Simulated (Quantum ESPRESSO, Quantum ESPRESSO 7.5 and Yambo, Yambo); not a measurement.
# A GW chain in Yambo: WSe2 (P6_3/mmc)

Aim: the G0W0 gap of WSe2 (P6_3/mmc) on PBE, step by step.

Method: PBE and many-body steps on it, plane waves, in Quantum ESPRESSO 7.5 and Yambo 5.3.0.

The database entry behind the starting cell differs from later determinations by our own check (a about 0.2 % long), so it need not match the best structure at ambient conditions.

**1. Set-up**

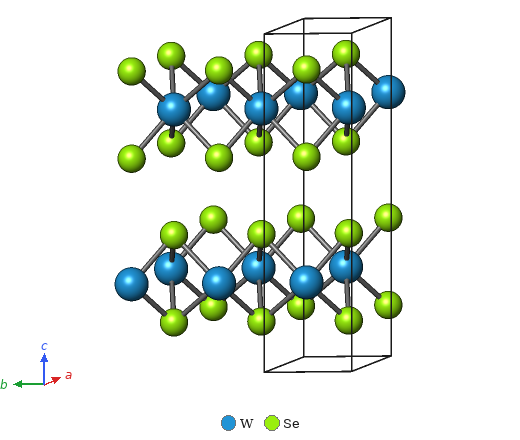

The cell as given, from a free direction (tungsten blue, selenium green). 2×3×1 cells are drawn.

Structure file:

```cif
data_structure
_symmetry_space_group_name_H-M 'P6_3/mmc'
_symmetry_Int_Tables_number 194
_cell_length_a 3.2900
_cell_length_b 3.2900
_cell_length_c 12.9700
_cell_angle_alpha 90.000
_cell_angle_beta 90.000
_cell_angle_gamma 120.000
_cell_volume 121.58
loop_
_atom_site_label
_atom_site_type_symbol
_atom_site_symmetry_multiplicity
_atom_site_Wyckoff_symbol
_atom_site_fract_x
_atom_site_fract_y
_atom_site_fract_z
_atom_site_occupancy
W1 W 2 c 0.33333 0.66667 0.25000 1
Se1 Se 4 f 0.33333 0.66667 0.62100 1
```

The cell and positions come from the Crystallography Open Database and are kept as given unless a step says otherwise. Spin-orbit coupling is left out unless a step names it.

**2. Ground state**

This step: Quantum ESPRESSO 7.5; DFT, PBE, plane waves, norm-conserving pseudopotentials.

The ground-state density comes first.

Contents of pw.in:

```
&control
  calculation = 'scf'
  prefix = 'x'
  outdir = 'o'
  pseudo_dir = 'pseudo'
/
&system
  ibrav = 0
  nat = 6
  ntyp = 2
  ecutwfc = 104.0
  nbnd = 69
  force_symmorphic = .true.
/
&electrons
  conv_thr = 1e-10
  electron_maxstep = 80
  mixing_beta = 0.5
/
ATOMIC_SPECIES
  W 183.84 W.upf
  Se 78.971 Se.upf
CELL_PARAMETERS angstrom
  3.2900000000 -0.0000000000 0.0000000000
  -1.6450000000 2.8492235785 0.0000000000
  0.0000000000 0.0000000000 12.9700000000
ATOMIC_POSITIONS crystal
  W 0.3333333333 0.6666666667 0.2500000000
  W 0.6666666667 0.3333333333 0.7500000000
  Se 0.3333333333 0.6666666667 0.6210000000
  Se 0.6666666667 0.3333333333 0.1210000000
  Se 0.3333333333 0.6666666667 0.8790000000
  Se 0.6666666667 0.3333333333 0.3790000000
K_POINTS automatic
  6 6 2 0 0 0
```

Launch:

```sh
$ OMP_NUM_THREADS=1 mpirun -n 8 pw.x -nk 8 -in pw.in > pw.out
```

The log of the run:

```text
Program PWSCF v.7.5 starts

     This program is part of the open-source Quantum ESPRESSO suite
     for quantum simulation of materials; please cite
         "P. Giannozzi et al., J. Phys.:Condens. Matter 21 395502 (2009);
         "P. Giannozzi et al., J. Phys.:Condens. Matter 29 465901 (2017);
         "P. Giannozzi et al., J. Chem. Phys. 152 154105 (2020);
     in publications or presentations arising from this work. More details at
     Message from routine setup:
     using ibrav=0 with symmetry is DISCOURAGED, use correct ibrav instead

     G-vector sticks info

     bravais-lattice index     =            0
     lattice parameter (alat)  =       6.2172  a.u.
     unit-cell volume          =     820.4630 (a.u.)^3
     number of atoms/cell      =            6
     number of atomic types    =            2
     number of electrons       =       124.00
     number of Kohn-Sham states=           69
     kinetic-energy cutoff     =     104.0000  Ry
     charge density cutoff     =     416.0000  Ry
     scf convergence threshold =      1.0E-10
     mixing beta               =       0.5000
     number of iterations used =            8  plain     mixing
     Exchange-correlation= PBE
                           (   1   4   3   4   0   0   0)

     celldm(1)=   6.217199  celldm(2)=   0.000000  celldm(3)=   0.000000
     celldm(4)=   0.000000  celldm(5)=   0.000000  celldm(6)=   0.000000

     crystal axes: (cart. coord. in units of alat)
               a(1) = (   1.000000  -0.000000   0.000000 )
               a(2) = (  -0.500000   0.866025   0.000000 )
               a(3) = (   0.000000   0.000000   3.942249 )

     reciprocal axes: (cart. coord. in units 2 pi/alat)
               b(1) = (  1.000000  0.577350 -0.000000 )
               b(2) = (  0.000000  1.154701 -0.000000 )
               b(3) = ( -0.000000 -0.000000  0.253662 )
     Pseudo is Norm-conserving + core correction, Zval = 14.0
     Generated using ONCVPSP code by D. R. Hamann
     Using radial grid of 1396 points,  8 beta functions with:
     Pseudo is Norm-conserving + core correction, Zval = 24.0
     Generated using ONCVPSP code by D. R. Hamann
     Using radial grid of 1214 points,  6 beta functions with:
     W                14.00   183.84000     W ( 1.00)
     Se               24.00    78.97100     Se( 1.00)

     12 Sym. Ops., with inversion, found

   Cartesian axes

     site n.     atom                  positions (alat units)
         1        W      tau(   1) = (  -0.0000000   0.5773503   0.9855623  )
         2        W      tau(   2) = (   0.5000000   0.2886751   2.9566869  )
         3        Se     tau(   3) = (  -0.0000000   0.5773503   2.4481368  )
         4        Se     tau(   4) = (   0.5000000   0.2886751   0.4770122  )
         5        Se     tau(   5) = (  -0.0000000   0.5773503   3.4652371  )
         6        Se     tau(   6) = (   0.5000000   0.2886751   1.4941125  )

     number of k points=    14
                       cart. coord. in units 2pi/alat
        k(    1) = (   0.0000000   0.0000000   0.0000000), wk =   0.0277778
        k(    2) = (   0.0000000   0.0000000  -0.1268311), wk =   0.0277778
        k(    3) = (   0.0000000   0.1924501   0.0000000), wk =   0.1666667
        k(    4) = (   0.0000000   0.1924501  -0.1268311), wk =   0.1666667
        k(    5) = (   0.0000000   0.3849002   0.0000000), wk =   0.1666667
        k(    6) = (   0.0000000   0.3849002  -0.1268311), wk =   0.1666667
        k(    7) = (   0.0000000  -0.5773503   0.0000000), wk =   0.0833333
        k(    8) = (   0.0000000  -0.5773503  -0.1268311), wk =   0.0833333
        k(    9) = (   0.1666667   0.2886751   0.0000000), wk =   0.1666667
        k(   10) = (   0.1666667   0.2886751  -0.1268311), wk =   0.1666667
        k(   11) = (   0.1666667   0.4811252   0.0000000), wk =   0.3333333
        k(   12) = (   0.1666667   0.4811252  -0.1268311), wk =   0.3333333
        k(   13) = (   0.3333333   0.5773503   0.0000000), wk =   0.0555556
        k(   14) = (   0.3333333   0.5773503  -0.1268311), wk =   0.0555556

     Dense  grid:   117381 G-vectors     FFT dimensions: (  45,  45, 160)

     Initial potential from superposition of free atoms

     starting charge     123.9987, renormalised to     124.0000
     Starting wfcs are   72 randomized atomic wfcs

     per-process dynamical memory:   131.7 Mb

     Self-consistent Calculation

     iteration #  1     ecut=   104.00 Ry     beta= 0.50

     Threshold (ethr) on eigenvalues was too large:
     Diagonalizing with lowered threshold

     total energy              =   -3009.72199554 Ry
     estimated scf accuracy    <       0.13968154 Ry

     iteration #  2     ecut=   104.00 Ry     beta= 0.50

     total energy              =   -3009.72552903 Ry
     estimated scf accuracy    <       0.08857335 Ry

     iteration #  3     ecut=   104.00 Ry     beta= 0.50

     total energy              =   -3009.74297035 Ry
     estimated scf accuracy    <       0.05379035 Ry

     iteration #  4     ecut=   104.00 Ry     beta= 0.50

     total energy              =   -3009.74998996 Ry
     estimated scf accuracy    <       0.00100660 Ry

     iteration #  5     ecut=   104.00 Ry     beta= 0.50

     total energy              =   -3009.75006627 Ry
     estimated scf accuracy    <       0.00125648 Ry

     iteration #  6     ecut=   104.00 Ry     beta= 0.50

     total energy              =   -3009.75012299 Ry
     estimated scf accuracy    <       0.00025365 Ry

     iteration #  7     ecut=   104.00 Ry     beta= 0.50

     total energy              =   -3009.75017053 Ry
     estimated scf accuracy    <       0.00005071 Ry

     iteration #  8     ecut=   104.00 Ry     beta= 0.50

     total energy              =   -3009.75017362 Ry
     estimated scf accuracy    <       0.00000368 Ry

     iteration #  9     ecut=   104.00 Ry     beta= 0.50

     total energy              =   -3009.75017455 Ry
     estimated scf accuracy    <       0.00000032 Ry

     iteration # 10     ecut=   104.00 Ry     beta= 0.50

     total energy              =   -3009.75017457 Ry
     estimated scf accuracy    <       0.00000003 Ry

     iteration # 11     ecut=   104.00 Ry     beta= 0.50

     total energy              =   -3009.75017458 Ry
     estimated scf accuracy    <          5.9E-09 Ry

     iteration # 12     ecut=   104.00 Ry     beta= 0.50

     End of self-consistent calculation

          k = 0.0000 0.0000 0.0000 ( 14617 PWs)   bands (ev):

  -194.2348-194.2348-194.2348-194.2348-133.7323-133.7323-133.7323-133.7323
  -133.7323-133.7323-133.7323-133.7323-133.6925-133.6925-133.6925-133.6925
   -60.3698 -60.3698 -33.9278 -33.9278 -33.9278 -33.9278 -33.9273 -33.9273
   -33.9272 -33.9272 -33.8942 -33.8942 -33.8939 -33.8939 -33.8930 -33.8930
   -33.8927 -33.8927 -33.8816 -33.8813 -33.8794 -33.8791 -24.6150 -24.6150
   -24.4789 -24.4789 -24.4789 -24.4789  -1.3114  -1.0606  -0.1345   0.2855
     6.8361   7.9405  10.3524  11.3053  11.3053  11.3228  11.3228  12.4213
    12.4213  12.4765  12.4765  12.8722  12.9032  13.9730  16.6139  16.6139
    16.6644  16.6645  16.7039  16.7039  16.9133

          k = 0.0000 0.0000-0.1268 ( 14696 PWs)   bands (ev):

  -194.2348-194.2348-194.2348-194.2348-133.7323-133.7323-133.7323-133.7323
  -133.7323-133.7323-133.7323-133.7323-133.6925-133.6925-133.6925-133.6925
   -60.3698 -60.3698 -33.9278 -33.9278 -33.9278 -33.9278 -33.9273 -33.9273
   -33.9273 -33.9273 -33.8941 -33.8941 -33.8941 -33.8941 -33.8929 -33.8929
   -33.8929 -33.8929 -33.8814 -33.8814 -33.8793 -33.8793 -24.6150 -24.6150
   -24.4789 -24.4789 -24.4789 -24.4789  -1.2043  -1.2043   0.0912   0.0912
[...]
16.6193  16.6193  16.8280  16.8280  16.8280

          k = 0.0000 0.1925 0.0000 ( 14661 PWs)   bands (ev):

  -194.2348-194.2348-194.2348-194.2348-133.7323-133.7323-133.7323-133.7323
  -133.7323-133.7323-133.7323-133.7323-133.6925-133.6925-133.6925-133.6925
[...]
-33.9262 -33.9262 -33.8944 -33.8944 -33.8941 -33.8941 -33.8937 -33.8934
   -33.8932 -33.8928 -33.8810 -33.8808 -33.8788 -33.8786 -24.6029 -24.6029
   -24.5378 -24.5378 -24.4926 -24.4926  -0.9034  -0.6574   0.0910   0.4692
     7.3512   8.4398   9.9773  10.1992  10.2651  11.1323  11.6726  11.7189
    11.8145  11.8895  12.1270  12.8908  12.9165  13.3056  15.6288  16.1614
    16.2330  16.3040  16.5003  16.5484  17.1310

          k = 0.0000 0.1925-0.1268 ( 14660 PWs)   bands (ev):

     [... further k-points ...]

     highest occupied, lowest unoccupied level (ev):    13.9730   14.9521

!    total energy              =   -3009.75017458 Ry
     estimated scf accuracy    <          2.7E-11 Ry

     The total energy is the sum of the following terms:
     one-electron contribution =   -2439.79642748 Ry
     hartree contribution      =    1144.23819735 Ry
     xc contribution           =    -297.25989056 Ry
     ewald contribution        =   -1416.93205390 Ry

     convergence has been achieved in  12 iterations

     XML data file, charge density, pseudopotentials, collected wavefunctions

=------------------------------------------------------------------------------=
   JOB DONE.
=------------------------------------------------------------------------------=
```

Elapsed: 70 s, on 8 MPI ranks of Arm Neoverse V2, shared host; peak memory 1.8 GiB.

This step gave:

```
total energy               : -40949.7373 eV
gap                        : 0.9791 eV
k of the valence top       : 0, 0, 0
k of the conduction bottom : 0.1667, 0.1667, 0
least direct gap           : 1.524 eV
```

The gap is indirect, with the least direct gap 0.54 eV higher.

**3. Bands along the symmetry lines**

Levels along a band path, at the cheap level, show where the edges lie and whether the meshes to come will hold them.

Contents of pw.in:

```
&control
  calculation = 'bands'
  prefix = 'x'
  outdir = 'o'
  pseudo_dir = 'pseudo'
/
&system
  ibrav = 0
  nat = 6
  ntyp = 2
  ecutwfc = 104.0
  nbnd = 68
  force_symmorphic = .true.
/
&electrons
  conv_thr = 1e-9
  electron_maxstep = 80
  diago_full_acc = .true.
  diago_thr_init = 5e-6
/
ATOMIC_SPECIES
  W 183.84 W.upf
  Se 78.971 Se.upf
CELL_PARAMETERS angstrom
  3.2900000000 -0.0000000000 0.0000000000
  -1.6450000000 2.8492235785 0.0000000000
  0.0000000000 0.0000000000 12.9700000000
ATOMIC_POSITIONS crystal
  W 0.3333333333 0.6666666667 0.2500000000
  W 0.6666666667 0.3333333333 0.7500000000
  Se 0.3333333333 0.6666666667 0.6210000000
  Se 0.6666666667 0.3333333333 0.1210000000
  Se 0.3333333333 0.6666666667 0.8790000000
  Se 0.6666666667 0.3333333333 0.3790000000
K_POINTS crystal
  75
  0.00000000 0.00000000 0.00000000 1
  0.06250000 0.00000000 0.00000000 1
  0.12500000 0.00000000 0.00000000 1
  0.18750000 0.00000000 0.00000000 1
  0.25000000 0.00000000 0.00000000 1
  0.31250000 0.00000000 0.00000000 1
  0.37500000 0.00000000 0.00000000 1
  0.43750000 0.00000000 0.00000000 1
  0.50000000 0.00000000 0.00000000 1
  0.47916667 0.04166667 0.00000000 1
  0.45833333 0.08333333 0.00000000 1
  0.43750000 0.12500000 0.00000000 1
  0.41666666 0.16666666 0.00000000 1
  0.39583333 0.20833333 0.00000000 1
  0.37500000 0.25000000 0.00000000 1
  0.35416666 0.29166666 0.00000000 1
  0.33333333 0.33333333 0.00000000 1
  0.29166666 0.29166666 0.00000000 1
  0.25000000 0.25000000 0.00000000 1
  0.20833333 0.20833333 0.00000000 1
  0.16666666 0.16666666 0.00000000 1
  0.12500000 0.12500000 0.00000000 1
  0.08333333 0.08333333 0.00000000 1
  0.04166667 0.04166667 0.00000000 1
  0.00000000 0.00000000 0.00000000 1
  0.00000000 0.00000000 0.06250000 1
  0.00000000 0.00000000 0.12500000 1
  0.00000000 0.00000000 0.18750000 1
  0.00000000 0.00000000 0.25000000 1
  0.00000000 0.00000000 0.31250000 1
  0.00000000 0.00000000 0.37500000 1
  0.00000000 0.00000000 0.43750000 1
  0.00000000 0.00000000 0.50000000 1
  0.06250000 0.00000000 0.50000000 1
  0.12500000 0.00000000 0.50000000 1
  0.18750000 0.00000000 0.50000000 1
  0.25000000 0.00000000 0.50000000 1
  0.31250000 0.00000000 0.50000000 1
  0.37500000 0.00000000 0.50000000 1
  0.43750000 0.00000000 0.50000000 1
  0.50000000 0.00000000 0.50000000 1
  0.47916667 0.04166667 0.50000000 1
  0.45833333 0.08333333 0.50000000 1
  0.43750000 0.12500000 0.50000000 1
  0.41666666 0.16666666 0.50000000 1
  0.39583333 0.20833333 0.50000000 1
  0.37500000 0.25000000 0.50000000 1
  0.35416666 0.29166666 0.50000000 1
  0.33333333 0.33333333 0.50000000 1
  0.29166666 0.29166666 0.50000000 1
  0.25000000 0.25000000 0.50000000 1
  0.20833333 0.20833333 0.50000000 1
  0.16666666 0.16666666 0.50000000 1
  0.12500000 0.12500000 0.50000000 1
  0.08333333 0.08333333 0.50000000 1
  0.04166667 0.04166667 0.50000000 1
  0.00000000 0.00000000 0.50000000 1
  0.50000000 0.00000000 0.50000000 1
  0.50000000 0.00000000 0.43750000 1
  0.50000000 0.00000000 0.37500000 1
  0.50000000 0.00000000 0.31250000 1
  0.50000000 0.00000000 0.25000000 1
  0.50000000 0.00000000 0.18750000 1
  0.50000000 0.00000000 0.12500000 1
  0.50000000 0.00000000 0.06250000 1
  0.50000000 0.00000000 0.00000000 1
  0.33333333 0.33333333 0.50000000 1
  0.33333333 0.33333333 0.43750000 1
  0.33333333 0.33333333 0.37500000 1
  0.33333333 0.33333333 0.31250000 1
  0.33333333 0.33333333 0.25000000 1
  0.33333333 0.33333333 0.18750000 1
  0.33333333 0.33333333 0.12500000 1
  0.33333333 0.33333333 0.06250000 1
  0.33333333 0.33333333 0.00000000 1
```

The log of the run:

```text
[banner, memory and clock lines left out]
Program PWSCF v.7.5 starts

     Atomic positions and unit cell read from directory:
     o/x.save/

     Message from routine setup:
     using ibrav=0 with symmetry is DISCOURAGED, use correct ibrav instead

     G-vector sticks info

     bravais-lattice index     =            0
     lattice parameter (alat)  =       6.2172  a.u.
     unit-cell volume          =     820.4630 (a.u.)^3
     number of atoms/cell      =            6
     number of atomic types    =            2
     number of electrons       =       124.00
     number of Kohn-Sham states=           68
     kinetic-energy cutoff     =     104.0000  Ry
     charge density cutoff     =     416.0000  Ry
     Exchange-correlation= PBE
                           (   1   4   3   4   0   0   0)

     celldm(1)=   6.217199  celldm(2)=   0.000000  celldm(3)=   0.000000
     celldm(4)=   0.000000  celldm(5)=   0.000000  celldm(6)=   0.000000

     crystal axes: (cart. coord. in units of alat)
               a(1) = (   1.000000  -0.000000   0.000000 )
               a(2) = (  -0.500000   0.866025   0.000000 )
               a(3) = (   0.000000   0.000000   3.942249 )

     reciprocal axes: (cart. coord. in units 2 pi/alat)
               b(1) = (  1.000000  0.577350 -0.000000 )
               b(2) = (  0.000000  1.154701 -0.000000 )
               b(3) = ( -0.000000 -0.000000  0.253662 )
     Pseudo is Norm-conserving + core correction, Zval = 14.0
     Generated using ONCVPSP code by D. R. Hamann
     Using radial grid of 1396 points,  8 beta functions with:
     Pseudo is Norm-conserving + core correction, Zval = 24.0
     Generated using ONCVPSP code by D. R. Hamann
     Using radial grid of 1214 points,  6 beta functions with:
     W                14.00   183.84000     W ( 1.00)
     Se               24.00    78.97100     Se( 1.00)

     12 Sym. Ops., with inversion, found

   Cartesian axes

     site n.     atom                  positions (alat units)
         1        W      tau(   1) = (  -0.0000000   0.5773503   0.9855623  )
         2        W      tau(   2) = (   0.5000000   0.2886751   2.9566869  )
         3        Se     tau(   3) = (  -0.0000000   0.5773503   2.4481368  )
         4        Se     tau(   4) = (   0.5000000   0.2886751   0.4770122  )
         5        Se     tau(   5) = (  -0.0000000   0.5773503   3.4652371  )
         6        Se     tau(   6) = (   0.5000000   0.2886751   1.4941125  )

     number of k points=    75
                       cart. coord. in units 2pi/alat
        k(    1) = (   0.0000000   0.0000000   0.0000000), wk =   0.0266667
        k(    2) = (   0.0625000   0.0360844   0.0000000), wk =   0.0266667
        k(    3) = (   0.1250000   0.0721688   0.0000000), wk =   0.0266667
[...]
[... 63 further rows ...]
        k(   74) = (   0.3333333   0.5773503   0.0158539), wk =   0.0266667
        k(   75) = (   0.3333333   0.5773503   0.0000000), wk =   0.0266667

     Dense  grid:   117381 G-vectors     FFT dimensions: (  45,  45, 160)

     The potential is recalculated from file :
     o/x.save/charge-density

     Starting wfcs are   72 randomized atomic wfcs

     Band Structure Calculation

     End of band structure calculation

          k = 0.0000 0.0000 0.0000 ( 14617 PWs)   bands (ev):

  -194.2348-194.2348-194.2347-194.2347-133.7323-133.7323-133.7323-133.7323
  -133.7323-133.7323-133.7323-133.7323-133.6925-133.6925-133.6925-133.6925
   -60.3698 -60.3698 -33.9278 -33.9278 -33.9278 -33.9278 -33.9273 -33.9273
   -33.9272 -33.9272 -33.8942 -33.8942 -33.8939 -33.8939 -33.8930 -33.8930
   -33.8927 -33.8927 -33.8815 -33.8812 -33.8794 -33.8791 -24.6151 -24.6150
[...]
16.6644  16.6645  16.7039  16.7039

          k = 0.0625 0.0361 0.0000 ( 14651 PWs)   bands (ev):

  -194.2348-194.2348-194.2347-194.2347-133.7324-133.7323-133.7323-133.7323
[...]
16.5615  16.6158  16.6200  16.7060

          k = 0.1250 0.0722 0.0000 ( 14655 PWs)   bands (ev):

[...]
16.4001  16.4049  16.4398  16.6571

[...]
k = 0.3333 0.5774 0.0159 ( 14754 PWs)   bands (ev):

[...]
15.8826  17.0619  17.0620  17.0698

          k = 0.3333 0.5774 0.0000 ( 14730 PWs)   bands (ev):

  -194.2348-194.2348-194.2347-194.2347-133.7324-133.7324-133.7324-133.7324
  -133.7323-133.7323-133.7323-133.7323-133.6925-133.6925-133.6925-133.6925
[...]
8.1310   8.3036   8.3036   8.3291   9.1051   9.3868   9.8937   9.8937
    10.1315  10.1315  11.4176  11.4176  13.5337  13.7795  15.3033  15.3033
    15.8727  17.0579  17.0579  17.0863

     XML data file, pseudopotentials, collected wavefunctions
```

The job ended after 94 s (8 MPI ranks; peak memory 1.5 GiB).

Numbers from this step:

| Item | Value |
| --- | --- |
| gap | 0.9791 eV |
| k of the valence top | 0, 0, 0 |
| k of the conduction bottom | 0.1667, 0.1667, 0 |
| least direct gap | 1.524 eV |

The gap is 0.979 eV, as in the run before at this level.

The electronic bands at the labelled points (eV, zero at the top of the highest filled band):

```
    point  band 59  band 60  band 61  band 62  band 63  band 64  band 65  band 66
        Γ    -1.50    -1.10    -1.07     0.00     2.64     2.64     2.69     2.69
        M    -1.43    -1.36    -1.28    -1.11     2.13     2.17     2.32     2.65
        K    -2.56    -2.56    -0.44    -0.19     1.33     1.33     1.90     3.08
        Γ    -1.50    -1.10    -1.07     0.00     2.64     2.64     2.69     2.69
        A    -1.52    -1.52    -0.22    -0.22     2.65     2.65     2.65     2.65
        L    -1.34    -1.34    -1.24    -1.24     2.15     2.15     2.52     2.52
        H    -2.74    -2.74    -0.33    -0.33     1.33     1.33     2.43     2.43
        A    -1.52    -1.52    -0.22    -0.22     2.65     2.65     2.65     2.65
jump to L    -1.34    -1.34    -1.24    -1.24     2.15     2.15     2.52     2.52
        M    -1.43    -1.36    -1.28    -1.11     2.13     2.17     2.32     2.65
jump to H    -2.74    -2.74    -0.33    -0.33     1.33     1.33     2.43     2.43
        K    -2.56    -2.56    -0.44    -0.19     1.33     1.33     1.90     3.08
```

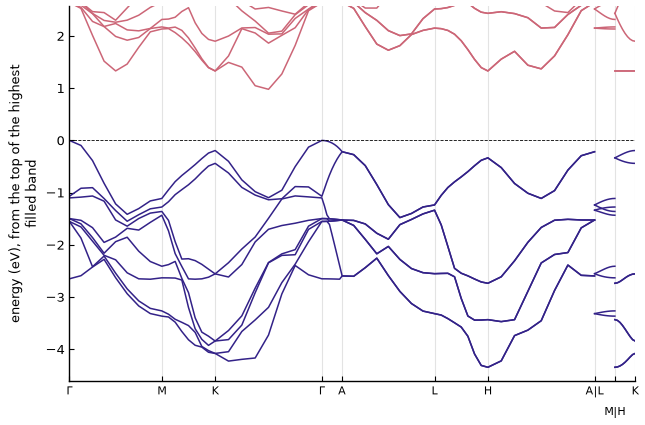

Electronic bands along the path; lines of filled and empty bands in two colours.

[end of part 1 of 3]

[Paths, hosts, dates, memory and timing lines, banners, echoed tables and standing remarks are left out of the program output.]

[Logs are printed without paths, hosts, clocks, repeated set-up lines and the standing remarks that a program may print on its own settings, such as how far it seeks lower states.]

[Runs of the session that timed out or met a known fault of the program may be left out.]

[Hosts, paths, dates, database ids (printed as entryN), source tags and the programs' standing remarks are cut or masked in the printed files.]
